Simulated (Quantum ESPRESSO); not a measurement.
## FeGe2: which magnetic order is lowest

A self-consistent run ends on one state, which hangs on the start. Several orders of FeGe2 are started in Quantum ESPRESSO and their energies compared.

Method: PBE; plane waves with GBRV 1.5 PBE potentials, no spin-orbit coupling, in Quantum ESPRESSO 7.5.

**What experiment says.**

“Frustration-induced diffusive scattering anomaly and dimension change in rm FeGe2” (2021, arxiv:2108.06882) quotes from earlier work for FeGe2, tetragonal Al2Cu type (bulk crystal): moment (ordered moment per Fe atom, in the basal plane) 1.2 μB [literature value quoted in the introduction; measurement temperature not given, exact …].

## 1. Starting point

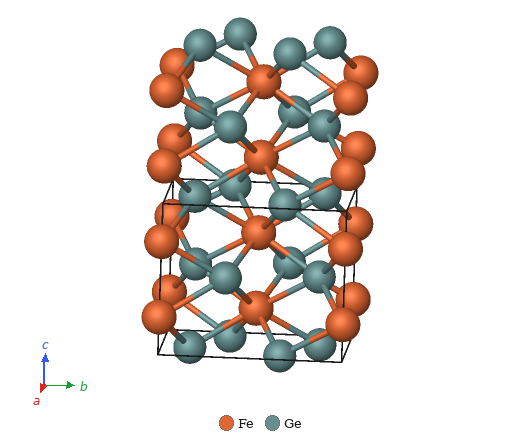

Start, viewed slightly off an axis; iron orange, germanium teal. 1×1×2 cells are drawn. This picture shows the conventional cell, with its axes. Some periodic images of atoms are drawn too.

The cell comes from Materials Project 2023-11-01, a database of computed structures, and need not be the stable phase.

## 2. Run 1, typed as ferro ++

The signs are those of the starting moments on the seeded atoms, the atoms that are given a moment.

File pw.in:

```
&CONTROL
  calculation = 'scf'
  prefix = 'pwscf'
  outdir = './tmp'
  pseudo_dir = './pseudo'
  disk_io = 'nowf'
/
&SYSTEM
  ibrav = 0
  celldm(1) = 8
  nat = 6
  ntyp = 2
  ecutwfc = 40
  ecutrho = 280
  nbnd = 59
  occupations = 'smearing'
  smearing = 'fd'
  degauss = 0.00367493
  nspin = 2
  starting_magnetization(1) = 0.175
  starting_magnetization(2) = 0
/
&ELECTRONS
  conv_thr = 1.2d-08
  electron_maxstep = 150
  mixing_beta = 0.3
/
ATOMIC_SPECIES
Fe     55.8450 fe_pbe_v1.5.uspp.F.UPF
Ge     72.6300 ge_pbe_v1.4.uspp.F.UPF
CELL_PARAMETERS alat
  -0.6990939194428    0.6990939194428    0.5790600387479
   0.6990939194428   -0.6990939194428    0.5790600387479
   0.6990939194428    0.6990939194428   -0.5790600387479
ATOMIC_POSITIONS crystal
Fe      0.7500000000    0.7500000000    0.0000000000
Fe      0.2500000000    0.2500000000    0.0000000000
Ge      0.1548926100    0.6548926100    0.8097852200
Ge      0.3451073900    0.1548926100    0.5000000000
Ge      0.6548926100    0.8451073900    0.5000000000
Ge      0.8451073900    0.3451073900    0.1902147800
K_POINTS automatic
8 8 8 0 0 0
```

The run is started by

```console
$ OMP_NUM_THREADS=1 mpirun -n 8 pw.x -nk 8 -in pw.in > pw.out
```

The program printed:

```text
Program PWSCF v.7.5 starts

     Message from routine setup:
     using ibrav=0 with symmetry is DISCOURAGED, use correct ibrav instead

     K-points division:     npool     =       8
     Subspace diagonalization in iterative solution of the eigenvalue problem:

     G-vector sticks info
     --------------------
     sticks:   dense  smooth     PW     G-vecs:    dense   smooth      PW
     Sum        1635     937    313                45933    19899    3935

     Using Slab Decomposition

     bravais-lattice index     =            0
     lattice parameter (alat)  =       8.0000  a.u.
     unit-cell volume          =     579.5950 (a.u.)^3
     number of atoms/cell      =            6
     number of atomic types    =            2
     number of electrons       =        88.00
     number of Kohn-Sham states=           59
     kinetic-energy cutoff     =      40.0000  Ry
     charge density cutoff     =     280.0000  Ry
     scf convergence threshold =      1.2E-08
     mixing beta               =       0.3000
     number of iterations used =            8  plain     mixing
     Exchange-correlation=  SLA  PW   PBX  PBC
                           (   1   4   3   4   0   0   0)

     celldm(1)=   8.000000  celldm(2)=   0.000000  celldm(3)=   0.000000
     celldm(4)=   0.000000  celldm(5)=   0.000000  celldm(6)=   0.000000

     crystal axes: (cart. coord. in units of alat)
               a(1) = (  -0.699094   0.699094   0.579060 )
               a(2) = (   0.699094  -0.699094   0.579060 )
               a(3) = (   0.699094   0.699094  -0.579060 )

     reciprocal axes: (cart. coord. in units 2 pi/alat)
               b(1) = (  0.000000  0.715211  0.863468 )
               b(2) = (  0.715211  0.000000  0.863468 )
               b(3) = (  0.715211  0.715211  0.000000 )

     PseudoPot. # 1 for Fe read from file:
     fe_pbe_v1.5.uspp.F.UPF
     Pseudo is Ultrasoft + core correction, Zval = 16.0
     Generated by new atomic code, or converted to UPF format
     Using radial grid of  861 points,  6 beta functions with:
                l(1) =   0
                l(2) =   0
                l(3) =   1
                l(4) =   1
                l(5) =   2
                l(6) =   2
     Q(r) pseudized with  8 coefficients,  rinner =    1.000   1.000   1.000
                                                       1.000   1.000

     PseudoPot. # 2 for Ge read from file:
     ge_pbe_v1.4.uspp.F.UPF
     Pseudo is Ultrasoft + core correction, Zval = 14.0
     Generated by new atomic code, or converted to UPF format
     Using radial grid of  873 points,  6 beta functions with:
                l(1) =   0
                l(2) =   0
                l(3) =   1
                l(4) =   1
                l(5) =   2
                l(6) =   2
     Q(r) pseudized with  8 coefficients,  rinner =    1.400   1.400   1.400
                                                       1.400   1.400

     atomic species   valence    mass     pseudopotential
     Fe               16.00    55.84500     Fe( 1.00)
     Ge               14.00    72.63000     Ge( 1.00)

     Starting magnetic structure
     atomic species   magnetization
     Fe              0.175
     Ge              0.000

     16 Sym. Ops., with inversion, found ( 8 have fractional translation)

   Cartesian axes

     site n.     atom                  positions (alat units)
         1        Fe     tau(   1) = (   0.0000000   0.0000000   0.8685901  )
         2        Fe     tau(   2) = (   0.0000000   0.0000000   0.2895300  )
         3        Ge     tau(   3) = (   0.9156629   0.2165690  -0.0000000  )
         4        Ge     tau(   4) = (   0.2165690   0.4825250   0.0000000  )
         5        Ge     tau(   5) = (   0.4825250   0.2165690   0.5790600  )
         6        Ge     tau(   6) = (  -0.2165690   0.4825250   0.5790600  )

     number of k points=    59  Fermi-Dirac smearing, width (Ry)=  0.0037
                       cart. coord. in units 2pi/alat
        k(    1) = (   0.0000000   0.0000000   0.0000000), wk =   0.0019531
        k(    2) = (   0.0894014   0.0894014   0.0000000), wk =   0.0078125
        k(    3) = (   0.1788029   0.1788029   0.0000000), wk =   0.0078125
        k(    4) = (   0.2682043   0.2682043   0.0000000), wk =   0.0078125
        k(    5) = (  -0.3576057  -0.3576057   0.0000000), wk =   0.0039062
        [... 54 further k-points ...]

     Dense  grid:    45933 G-vectors     FFT dimensions: (  50,  50,  50)

     Smooth grid:    19899 G-vectors     FFT dimensions: (  40,  40,  40)

     Check: negative core charge=   -0.000021
     Generating pointlists ...
     new r_m :   0.2389 (alat units)  1.9109 (a.u.) for type    1
     new r_m :   0.2487 (alat units)  1.9898 (a.u.) for type    2

     Initial potential from superposition of free atoms

     starting charge      85.9965, renormalised to      88.0000
     Starting wfcs are   62 randomized atomic wfcs

     Self-consistent Calculation

     iteration #  1     ecut=    40.00 Ry     beta= 0.30
     Davidson diagonalization with overlap
     ethr =  1.00E-02,  avg # of iterations =  4.0

     total energy              =   -1351.38644089 Ry
     estimated scf accuracy    <      11.58309744 Ry

     total magnetization       =     0.87 Bohr mag/cell
     absolute magnetization    =     1.35 Bohr mag/cell

     iteration #  2     ecut=    40.00 Ry     beta= 0.30
     Davidson diagonalization with overlap
     ethr =  1.00E-02,  avg # of iterations =  2.2

     total energy              =   -1352.25663562 Ry
     estimated scf accuracy    <      39.65774290 Ry

     total magnetization       =     0.60 Bohr mag/cell
     absolute magnetization    =     1.08 Bohr mag/cell

     iteration #  3     ecut=    40.00 Ry     beta= 0.30
     Davidson diagonalization with overlap
     ethr =  1.00E-02,  avg # of iterations =  2.1

     total energy              =   -1355.24156350 Ry
     estimated scf accuracy    <       0.32266615 Ry

     total magnetization       =     2.62 Bohr mag/cell
     absolute magnetization    =     3.30 Bohr mag/cell

     [... further iterations left out ...]

     iteration # 12     ecut=    40.00 Ry     beta= 0.30
     Davidson diagonalization with overlap
     ethr =  7.09E-09,  avg # of iterations =  1.7

     total energy              =   -1355.31857478 Ry
     estimated scf accuracy    <       0.00000068 Ry

     total magnetization       =     2.50 Bohr mag/cell
     absolute magnetization    =     3.21 Bohr mag/cell

     iteration # 13     ecut=    40.00 Ry     beta= 0.30
     Davidson diagonalization with overlap
     ethr =  7.74E-10,  avg # of iterations =  2.5

     total energy              =   -1355.31857546 Ry
     estimated scf accuracy    <       0.00000067 Ry

     total magnetization       =     2.49 Bohr mag/cell
     absolute magnetization    =     3.20 Bohr mag/cell

     iteration # 14     ecut=    40.00 Ry     beta= 0.30
     Davidson diagonalization with overlap
     ethr =  7.61E-10,  avg # of iterations =  2.6

     total energy              =   -1355.31857599 Ry
     estimated scf accuracy    <       0.00000001 Ry

     total magnetization       =     2.49 Bohr mag/cell
     absolute magnetization    =     3.19 Bohr mag/cell

     iteration # 15     ecut=    40.00 Ry     beta= 0.30
     Davidson diagonalization with overlap
     ethr =  1.70E-11,  avg # of iterations =  2.2

     Magnetic moment per site  (integrated on atomic sphere of radius R)
     atom   1 (R=0.239)  charge= 14.4601  magn=  1.3947
     atom   2 (R=0.239)  charge= 14.4601  magn=  1.3947
     atom   3 (R=0.249)  charge= 12.0135  magn= -0.0454
     atom   4 (R=0.249)  charge= 12.0135  magn= -0.0454
     atom   5 (R=0.249)  charge= 12.0135  magn= -0.0454
     atom   6 (R=0.249)  charge= 12.0135  magn= -0.0454

     End of self-consistent calculation

     Number of k-points >= 100: set verbosity='high' to print the bands.

     the Fermi energy is    14.9630 ev

!    total energy              =   -1355.31857604 Ry
     estimated scf accuracy    <          2.3E-09 Ry
     smearing contrib. (-TS)   =      -0.00183758 Ry
     internal energy E=F+TS    =   -1355.31673846 Ry

     The total energy is F=E-TS. E is the sum of the following terms:
     one-electron contribution =    -686.78640431 Ry
     hartree contribution      =     423.91108935 Ry
     xc contribution           =    -291.98060021 Ry
     ewald contribution        =    -800.46082329 Ry

     total magnetization       =     2.49 Bohr mag/cell
     absolute magnetization    =     3.19 Bohr mag/cell

     convergence has been achieved in  15 iterations

=------------------------------------------------------------------------------=
   JOB DONE.
=------------------------------------------------------------------------------=
```

It took 5.8 min on 8 MPI ranks of Intel Xeon at 2.50GHz (Skylake/Cascade Lake), shared host; peak memory 1.1 GiB; 34 min of CPU time.

Spin moment in the atom's sphere by atom:

| atom | spin moment in the atom's sphere (μB) |
| --- | --- |
| Fe1 | 1.39 |
| Fe2 | 1.39 |
| Ge3 | -0.05 |
| Ge4 | -0.05 |
| Ge5 | -0.05 |
| Ge6 | -0.05 |

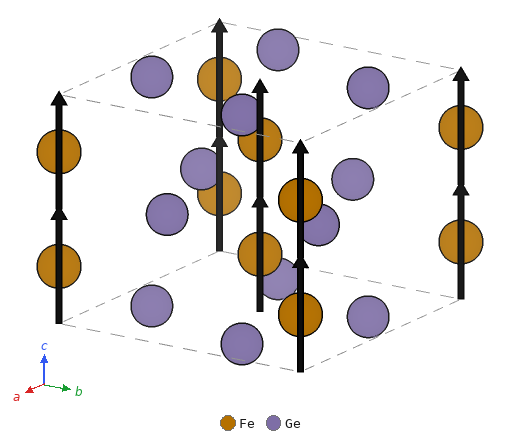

Spin moment in the atom's sphere as arrows, the longest 1.39 μB. Up and down stand for the sign. Arrows give size and sign along the axis of quantisation, drawn up and down the page. Some periodic images of atoms are drawn too.

Read from the output:

| Item | Value |
| --- | --- |
| smearing term TS | 0.02500 eV |
| magnetization | 2.486 μB |
| absolute magnetization | 3.194 μB |
| final state | ferromagnetic |

## 3. Start 2: antiferro +−

Changes to pw.in since step 2:

```diff
@@ -11,6 +11,6 @@
   nat = 6
-  ntyp = 2
+  ntyp = 3
   ecutwfc = 40
   ecutrho = 280
-  nbnd = 59
+  nbnd = 56
   occupations = 'smearing'
@@ -20,3 +20,4 @@
   starting_magnetization(1) = 0.175
-  starting_magnetization(2) = 0
+  starting_magnetization(2) = -0.175
+  starting_magnetization(3) = 0
 /
@@ -28,3 +29,4 @@
 ATOMIC_SPECIES
-Fe     55.8450 fe_pbe_v1.5.uspp.F.UPF
+Fe1    55.8450 fe_pbe_v1.5.uspp.F.UPF
+Fe2    55.8450 fe_pbe_v1.5.uspp.F.UPF
 Ge     72.6300 ge_pbe_v1.4.uspp.F.UPF
@@ -35,4 +37,4 @@
 ATOMIC_POSITIONS crystal
-Fe      0.7500000000    0.7500000000    0.0000000000
-Fe      0.2500000000    0.2500000000    0.0000000000
+Fe1     0.7500000000    0.7500000000    0.0000000000
+Fe2     0.2500000000    0.2500000000    0.0000000000
 Ge      0.1548926100    0.6548926100    0.8097852200
```

The program printed:

```text
[banner, memory and clock lines left out]
Program PWSCF v.7.5 starts

     Message from routine setup:
     using ibrav=0 with symmetry is DISCOURAGED, use correct ibrav instead

     bravais-lattice index     =            0
     lattice parameter (alat)  =       8.0000  a.u.
     unit-cell volume          =     579.5950 (a.u.)^3
     number of atoms/cell      =            6
     number of atomic types    =            3
     number of electrons       =        88.00
     number of Kohn-Sham states=           56
     kinetic-energy cutoff     =      40.0000  Ry
     charge density cutoff     =     280.0000  Ry
     scf convergence threshold =      1.2E-08
     mixing beta               =       0.3000
     number of iterations used =            8  plain     mixing
     Exchange-correlation=  SLA  PW   PBX  PBC
                           (   1   4   3   4   0   0   0)

     celldm(1)=   8.000000  celldm(2)=   0.000000  celldm(3)=   0.000000
     celldm(4)=   0.000000  celldm(5)=   0.000000  celldm(6)=   0.000000

     crystal axes: (cart. coord. in units of alat)
               a(1) = (  -0.699094   0.699094   0.579060 )
               a(2) = (   0.699094  -0.699094   0.579060 )
               a(3) = (   0.699094   0.699094  -0.579060 )

     reciprocal axes: (cart. coord. in units 2 pi/alat)
               b(1) = (  0.000000  0.715211  0.863468 )
               b(2) = (  0.715211  0.000000  0.863468 )
               b(3) = (  0.715211  0.715211  0.000000 )

     PseudoPot. # 1 for Fe read from file:
     fe_pbe_v1.5.uspp.F.UPF
     Pseudo is Ultrasoft + core correction, Zval = 16.0

     PseudoPot. # 2 for Fe read from file:
     fe_pbe_v1.5.uspp.F.UPF
     Pseudo is Ultrasoft + core correction, Zval = 16.0

     PseudoPot. # 3 for Ge read from file:
     ge_pbe_v1.4.uspp.F.UPF
     Pseudo is Ultrasoft + core correction, Zval = 14.0

     atomic species   valence    mass     pseudopotential
     Fe1              16.00    55.84500     Fe( 1.00)
     Fe2              16.00    55.84500     Fe( 1.00)
     Ge               14.00    72.63000     Ge( 1.00)

     Starting magnetic structure
     atomic species   magnetization
     Fe1             0.175
     Fe2            -0.175
     Ge              0.000

      8 Sym. Ops. (no inversion) found ( 4 have fractional translation)

   Cartesian axes

     site n.     atom                  positions (alat units)
         1        Fe1    tau(   1) = (   0.0000000   0.0000000   0.8685901  )
         2        Fe2    tau(   2) = (   0.0000000   0.0000000   0.2895300  )
         3        Ge     tau(   3) = (   0.9156629   0.2165690  -0.0000000  )
         4        Ge     tau(   4) = (   0.2165690   0.4825250   0.0000000  )
         5        Ge     tau(   5) = (   0.4825250   0.2165690   0.5790600  )
         6        Ge     tau(   6) = (  -0.2165690   0.4825250   0.5790600  )

     number of k points=    59  Fermi-Dirac smearing, width (Ry)=  0.0037
                       cart. coord. in units 2pi/alat
        k(    1) = (   0.0000000   0.0000000   0.0000000), wk =   0.0019531
        k(    2) = (   0.0894014   0.0894014   0.0000000), wk =   0.0078125
        k(    3) = (   0.1788029   0.1788029   0.0000000), wk =   0.0078125
        k(    4) = (   0.2682043   0.2682043   0.0000000), wk =   0.0078125
        k(    5) = (  -0.3576057  -0.3576057   0.0000000), wk =   0.0039062
        [... 54 further k-points ...]

     Dense  grid:    45933 G-vectors     FFT dimensions: (  50,  50,  50)

     Smooth grid:    19899 G-vectors     FFT dimensions: (  40,  40,  40)

     Check: negative core charge=   -0.000021
     Generating pointlists ...
     new r_m :   0.2389 (alat units)  1.9109 (a.u.) for type    1
     new r_m :   0.2389 (alat units)  1.9109 (a.u.) for type    2
     new r_m :   0.2487 (alat units)  1.9898 (a.u.) for type    3

     Initial potential from superposition of free atoms

     starting charge      85.9965, renormalised to      88.0000
     Starting wfcs are   62 randomized atomic wfcs

     Self-consistent Calculation

     iteration #  1     ecut=    40.00 Ry     beta= 0.30
     Davidson diagonalization with overlap
     ethr =  1.00E-02,  avg # of iterations =  2.5

     total energy              =   -1351.35325395 Ry
     estimated scf accuracy    <      11.64379784 Ry

     total magnetization       =     0.00 Bohr mag/cell
     absolute magnetization    =     1.36 Bohr mag/cell

     iteration #  2     ecut=    40.00 Ry     beta= 0.30
     Davidson diagonalization with overlap
     ethr =  1.00E-02,  avg # of iterations =  2.3

     total energy              =   -1352.30484513 Ry
     estimated scf accuracy    <      39.51158012 Ry

     total magnetization       =     0.00 Bohr mag/cell
     absolute magnetization    =     0.93 Bohr mag/cell

     [... further iterations left out ...]

     iteration # 17     ecut=    40.00 Ry     beta= 0.30
     Davidson diagonalization with overlap
     ethr =  3.34E-11,  avg # of iterations =  2.0

     total energy              =   -1355.29587920 Ry
     estimated scf accuracy    <       0.00000003 Ry

     total magnetization       =     0.00 Bohr mag/cell
     absolute magnetization    =     2.78 Bohr mag/cell

     iteration # 18     ecut=    40.00 Ry     beta= 0.30
     Davidson diagonalization with overlap
     ethr =  3.05E-11,  avg # of iterations =  1.5

     Magnetic moment per site  (integrated on atomic sphere of radius R)
     atom   1 (R=0.239)  charge= 14.4656  magn=  1.1749
     atom   2 (R=0.239)  charge= 14.4657  magn= -1.1745
     atom   3 (R=0.249)  charge= 12.0142  magn= -0.0000
     atom   4 (R=0.249)  charge= 12.0142  magn= -0.0000
     atom   5 (R=0.249)  charge= 12.0142  magn= -0.0000
     atom   6 (R=0.249)  charge= 12.0142  magn= -0.0000

     End of self-consistent calculation

     Number of k-points >= 100: set verbosity='high' to print the bands.

     the Fermi energy is    14.8266 ev

!    total energy              =   -1355.29587920 Ry
     estimated scf accuracy    <       0.00000001 Ry
     smearing contrib. (-TS)   =      -0.00343855 Ry
     internal energy E=F+TS    =   -1355.29244065 Ry

     The total energy is F=E-TS. E is the sum of the following terms:
     one-electron contribution =    -686.89832046 Ry
     hartree contribution      =     424.02128796 Ry
     xc contribution           =    -291.95458487 Ry
     ewald contribution        =    -800.46082329 Ry

     total magnetization       =     0.00 Bohr mag/cell
     absolute magnetization    =     2.78 Bohr mag/cell

     convergence has been achieved in  18 iterations
```

Run time: 6 min. Hardware: 8 MPI ranks; peak memory 1.1 GiB; 35 min of CPU time.

Spin moment in the atom's sphere by atom:

| atom | spin moment in the atom's sphere (μB) |
| --- | --- |
| Fe1 | 1.17 |
| Fe2 | -1.17 |
| Ge3 | 0.00 |
| Ge4 | 0.00 |
| Ge5 | 0.00 |
| Ge6 | 0.00 |

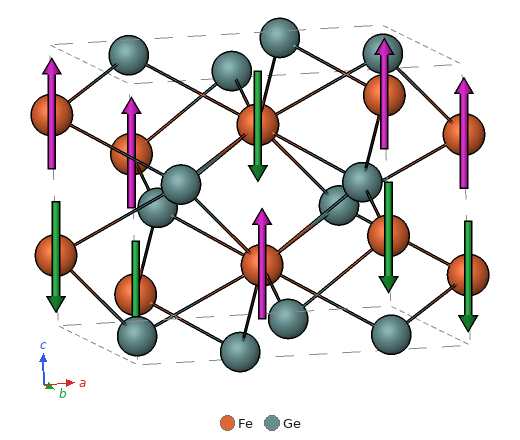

Spin moment in the atom's sphere as arrows, the longest 1.17 μB. Up and down stand for the sign. Arrows give size and sign along the axis of quantisation, drawn up and down the page. The two directions have two colours. Some periodic images of atoms are drawn too.

Read from the output:

```
smearing term TS       : 0.04678 eV
magnetization          : 0 μB
absolute magnetization : 2.779 μB
final state            : antiferromagnetic
```

[end of part 1 of 2]

[Logs and program files are shortened in this print: banners, set-up blocks, solver, clock and traceback lines can be left out without a mark of their own.]

[Logs are printed without paths, hosts, clocks, repeated set-up lines and the standing remarks that a program may print on its own settings, such as how far it seeks lower states.]

[Hosts, paths, dates, database ids (printed as entryN), source tags and the programs' standing remarks are cut or masked in the printed files.]

[Where a cell is said to come from a database of computed structures, the database is the Materials Project.]
